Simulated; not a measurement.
# Single-point calculation, with input and output: AlN

AlN (P1, 8 atoms in the cell), computed with DFT PBEsol, scalar-relativistic, plane waves, PAW, no spin polarisation.

The structure derives from an entry of the Crystallography Open Database. Figures and captions count atoms from 1; the log counts them from 0 in places.

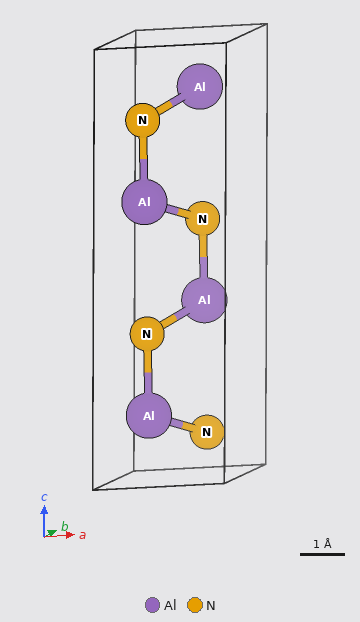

**Figure 1.** The input geometry (ball-and-stick view of the cell of the calculation, set on other vectors, seen slightly off an axis). Near neighbours in the crystal (not all of them lie inside the picture): Al has 4 N at 1.89 to 2.22 Å; N has 4 Al at 1.89 to 2.22 Å.

## The input
```yaml
crystal:
  lattice:
    - [-3.1137929129, 0.0, 0.0]
    - [-1.5568964565, -2.6966237647, 0.0]
    - [-0.1297413714, -0.2247186471, 10.2671109118]
  atoms:
    - { symbol: Al, position: [0.3333333333, 0.260160638, 0.8780723435] }
    - { symbol: Al, position: [0.3333333333, 0.3006098249, 0.392682101] }
    - { symbol: Al, position: [0.6666666667, 0.6541677517, 0.1499869797] }
    - { symbol: Al, position: [0.6666666667, 0.6137185648, 0.6353772222] }
    - { symbol: "N", position: [0.3333333333, 0.3256076549, 0.0927081416] }
    - { symbol: "N", position: [0.3333333333, 0.285158468, 0.5780983842] }
    - { symbol: "N", position: [0.6666666667, 0.6387163948, 0.3354032629] }
    - { symbol: "N", position: [0.6666666667, 0.5982672079, 0.8207935055] }
basis:
  ecutwfc: 520.0
kpoints:
  mp_grid: { grid: [8, 8, 3] }
hamiltonian:
  xc: pbesol
scf:
  occupations: { method: gaussian, width: 0.05 }
output:
  forces: true
  stress: true
  eigenvalues: true
  write_density: true
  write_potential: true
  elf: true
  volumetric_format: npy
```

Run on 2 threads of Intel Xeon (Granite Rapids), 32 GiB of memory available, shared host.

Run as:
```bash
dft run input.yaml --threads 2 --pin off --max-ram 4096MiB --backend cpu --events-out ev --progress --plain --runs-dir out
```

## The program's output
```
Engine: dft, x86_64-unknown-linux-gnu
Pseudopotentials: kind: paw
Pseudopotential: Al, paw, valence charge 3, recommended cutoff 420 eV (normal), Al.paw
Pseudopotential: N, paw, valence charge 5, recommended cutoff 420 eV (normal), N.paw
Functional definition: PBEsol
  exchange = pbesol_x
  correlation = pbesol_c
Crystal: 8 atoms, lattice volume = 86.210 Å³
Basis set: ecut = 520 eV, 2317 PW (Γ), exchange–correlation on 48×48×160 points (8 copies of the dense FFT grid, shifted against one another)
Bands: 24, of which v1, the nominal top of the filled ones, is band 16 counted from 1 (15 counted from 0)
Symmetry: 1 space group operations
Space group: P1 (ITA 1), of the structure as read, at distance tolerance 4.4e-5 Å
k-points: 98 of 192 (time reversal used)
Non-local potential: Al, projectors of the file, l = 0: 2, l = 1: 2, l = 2: 1
Non-local potential: N, projectors of the file, l = 0: 2, l = 1: 2, l = 2: 1
PAW form: soft (Blöchl's): semilocal exchange-correlation on the pseudo side does not see the compensation charge
PAW frozen core: Al, regenerated for the run's functional, and the local potential with it (the file was generated under x = pbe(κ = 0.804, μ = 0.2195149727645171), c = pbe(β = 0.06672455060314922))
PAW frozen core: N, regenerated for the run's functional, and the local potential with it (the file was generated under x = pbe(κ = 0.804, μ = 0.2195149727645171), c = pbe(β = 0.06672455060314922))
PAW one-centre angular grid: Al, 110 points (default); XC on 64 Gauss nodes
PAW one-centre angular grid: N, 110 points (default); XC on 64 Gauss nodes
Initial density: superposition of atomic densities (neutral atoms: chi_scale 0, normalization atom), corrected by the library's trained network
Initial wavefunctions: pseudopotential atomic-orbital guess
Functional: x = pbesol(κ = 0.804, μ = 0.12345679012345678), c = pbesol(β = 0.046)
SCF iter   1: F=—  HF=-3623.420137 eV  |F-HF|=—  |Δ(HF+E_count)|=         —  Δρ=1.01e-2  dr2=9.62e-2  ethr=1.77e-3  ⟨swp⟩=6.7  Hψ=13503  notcnv=0  defer=20
preconditioner: auto → none  [insulator: Δε(μ)=3.338 eV  Ē_g=12.676 eV  σ=0.050 eV  W_gap=1.00  n_scr=6 (ndim 8)  ℏωp=22.6 eV  f_vac=0.000  D(μ)=0.00/eV (n_scr^D=0)  ε∞_Penn≈4.2]
SCF iter   2: F=—  HF=-3623.392920 eV  |F-HF|=—  |Δ(HF+E_count)|=   2.72e-2  Δρ=1.54e-3  dr2=2.17e-3  ethr=3.01e-4  ⟨swp⟩=3.0  Hψ=4997  notcnv=0  defer=326
SCF iter   3: F=—  HF=-3623.392456 eV  |F-HF|=—  |Δ(HF+E_count)|=   4.64e-4  Δρ=5.32e-4  dr2=1.88e-4  ethr=6.79e-6  ⟨swp⟩=2.1  Hψ=3194  notcnv=0  defer=326
SCF iter   4: F=—  HF=-3623.392432 eV  |F-HF|=—  |Δ(HF+E_count)|=   2.38e-5  Δρ=1.77e-4  dr2=4.05e-5  ethr=5.87e-7  ⟨swp⟩=2.1  Hψ=3051  notcnv=0  defer=326
SCF iter   5: F=—  HF=-3623.392428 eV  |F-HF|=—  |Δ(HF+E_count)|=   4.32e-6  Δρ=2.69e-5  dr2=3.41e-7  ethr=1.27e-7  ⟨swp⟩=2.0  Hψ=3202  notcnv=0  defer=326
SCF iter   6: F=-3623.392428 eV  HF=-3623.392428 eV  |F-HF|=3.09e-8  |Δ(HF+E_count)|=   3.15e-8  Δρ=6.80e-6  dr2=4.94e-8  ethr=3.13e-10  ⟨swp⟩=13.1  Hψ=16339  notcnv=0
SCF 1 converged in 6 iterations: F = -3623.392428 eV  dr2 = 4.94e-8
  greatest PAW one-centre occupation: 0.785 electrons in one spin orbital (limit 2), on the N atom at site 6 (counted from 0), in its partial waves of l = 0
SCF converged after 6 iterations
Free energy (F): -3623.392428 eV
Harris-Foulkes:  -3623.392428 eV  (|F-HF|=3.09e-8)
Internal energy: -3623.392428 eV  (E = F + TS)
E sigma→0 (E₀):  -3623.392428 eV
Fermi energy:    8.679634 eV
--- Per-component energies (eV) ---
  E_band       = 48.340787
  E_kinetic    = 630.444671
  E_local      = -919.457078  (includes V_loc(G=0)·N_el)
  E_nonlocal   = 222.421705
  E_hartree    = 317.808294
  E_xc         = -401.287306
  E_vxc        = -427.961924  (∫ρ·V_xc dr)
  E_paw        = -2310.522193  (= ΣΔE_a)
  E_vpaw       = -92.723521  (= ΣTr[D̂ρ^β])
  E_aug_tail   = 0.000034  (compensation charges beyond the density's cutoff)
  E_ewald      = -1162.989506
  E_core_change = 0.188951  (= ΣΔE_core)
  E_smearing   = -0.000000  (= −TS)
  E_closure    = -0.000000  (closes the sum)
  Σ components = -3623.392428   (vs F -3623.392428, Δ=0.00e0)
--- Forces (eV/Å), atoms counted from 1 ---
  atom   1  Al    -0.19487103    -0.37007556     1.76817074
  atom   2  Al     0.00307589     0.00530057    -0.34815390
  atom   3  Al     0.00717190     0.04348638    -0.66837489
  atom   4  Al    -0.00921823    -0.01036806    -0.35236325
  atom   5  N      0.23317250     0.35933935    -1.50561378
  atom   6  N     -0.00072379     0.00065347     0.33538617
  atom   7  N      0.01055241     0.01379848     0.36289682
  atom   8  N     -0.04915820    -0.04213072     0.40802442
  max |Σ_I F_I| component: 2.77e-5 eV/Å
--- Stress (GPa, compression-positive) ---
       -0.679376      -0.022867       1.213864
       -0.022866      -1.367014       1.947521
        1.213864       1.947541      -8.584574
  P = ⅓ Tr σ = -3.5437 GPa (-35.437 kbar)
--- Band table (eV; the first three rows and the last of 98) ---
  k-point 0: bands = ["-8.4810", "-7.7025", "-7.2076", "-6.1090", "0.7061", "3.1110", "3.5580", "5.5869", "5.5936", "5.9721", "5.9767", "6.3167", "6.3211", "6.6782", "6.9269", "6.9603", "10.3990", "12.7085", "12.9627", "13.4979", "15.6766", "16.8581", "17.2394", "17.4721"]
  k-point 1: bands = ["-8.4453", "-7.8609", "-6.9890", "-6.2170", "1.0098", "2.0994", "4.7314", "5.5883", "5.5968", "5.9655", "5.9676", "6.0828", "6.3262", "6.3284", "6.9197", "6.9475", "10.9070", "12.0162", "13.1439", "13.6308", "15.6905", "16.9175", "17.3712", "17.4403"]
  k-point 2: bands = ["-8.2875", "-7.5299", "-7.0410", "-5.9818", "0.9393", "3.0949", "3.4715", "4.8283", "5.3414", "5.3923", "5.6379", "5.8250", "6.1154", "6.1868", "6.6855", "6.8496", "11.2008", "13.1344", "13.3635", "14.0842", "15.5439", "15.9559", "16.3624", "16.7656"]
  k-point 97: bands = ["-6.6401", "-6.2628", "-5.9004", "-5.2046", "0.7661", "1.1371", "1.6328", "2.3280", "3.7512", "4.4917", "4.5993", "4.9883", "5.1879", "5.5593", "5.8748", "6.2102", "11.2900", "11.7391", "12.1782", "12.5990", "14.7468", "15.3985", "15.9695", "16.3720"]
```

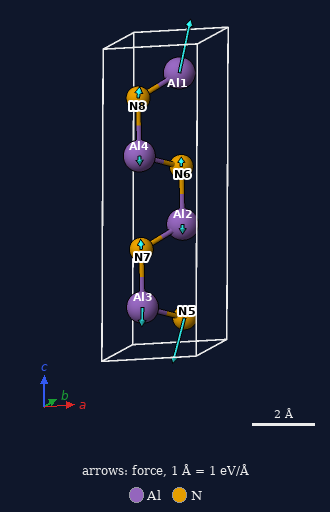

**Figure 2.** Forces on the atoms as teal arrows (ball-and-stick view of the cell of the calculation, set on other vectors, seen slightly off an axis; atoms are numbered from 1 in the order of the input). The largest act on Al1 (1.82 eV/Å); N5 (1.57 eV/Å); Al3 (0.67 eV/Å). The geometry is not a stationary point of this energy.

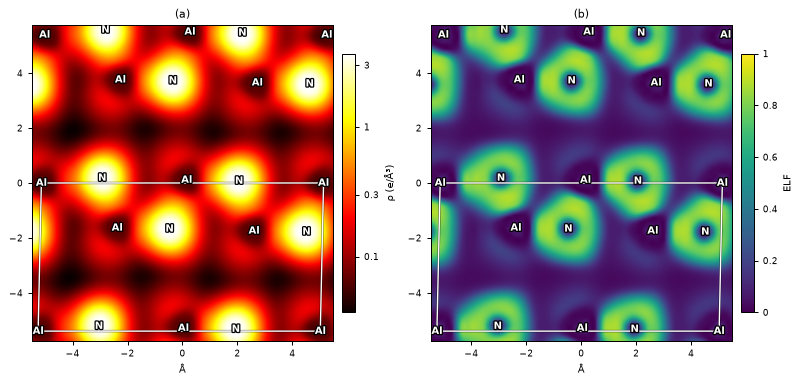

**Figure 3.** (a) valence pseudo-density; (b) ELF on the (11̄0) plane of the conventional cell. The section cuts through Al and N sites. Al–N (1.89 Å): ρ at the midpoint is about 0.68 e/Å³; the ELF is about 0.85 at the midpoint. Away from the nuclei the density in this plane falls to 0.04 e/Å³ at its lowest. The fields are those of the smooth PAW valence density.

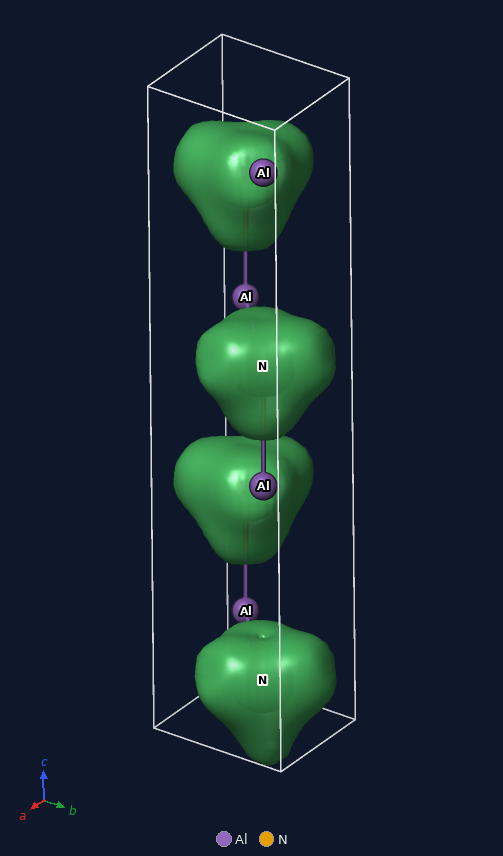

**Figure 4.** Isosurface of the electron localisation function at 0.75 (green), seen slightly off an axis. Core shells and regions of very low density are left out. Sticks mark near contacts. The outline is the cell set on symmetry axes. Values along the shortest contacts: Al–N (1.89 Å): the ELF is about 0.85 at the midpoint.

## Results in brief

| quantity | value |
| --- | --- |
| outcome | converged |
| space group (tolerance 0.01 Å) | P1 (1) |
| electrons treated | 32 |
| free energy | −3623.3924 eV |
| Fermi energy | 8.680 eV |
| gap on the k-point mesh | 3.44 eV |
| pressure | −3.54 GPa |
| largest force (length of the vector) | 1.817 eV/Å |
| wall time | 7.2 s (CPU time 14 s) |
| peak memory | 0.55 GiB |
